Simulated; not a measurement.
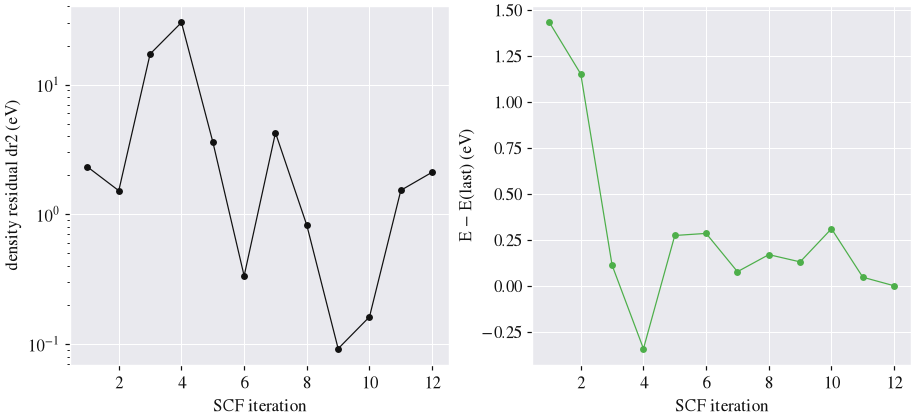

Convergence history. SCF iterations of a calculation: density residual dr2, Harris–Foulkes energy less its last value. The run: FeCo3 (Pm-3m, 4 atoms in the cell), by DFT PBEsol, scalar-relativistic, plane waves, PAW; cutoff 420 eV, 12×12×12 k-mesh, Gaussian smearing of 0.1 eV, collinear spins. dr2 is the charge part; the magnetisation has a residual of its own.

It was still iterating, at step 12, when the time limit ended it. The residual wanders between about 0.09 and 4 over the last 7 steps, with no lasting fall. The residual starts near 2.3 and ends near 2.1 eV.

Timing: the PBEsol single point behind this was stopped at its time limit after 65 s of wall time on one thread of Intel Xeon Platinum 8259CL (Skylake/Cascade Lake). Shared host; development build.
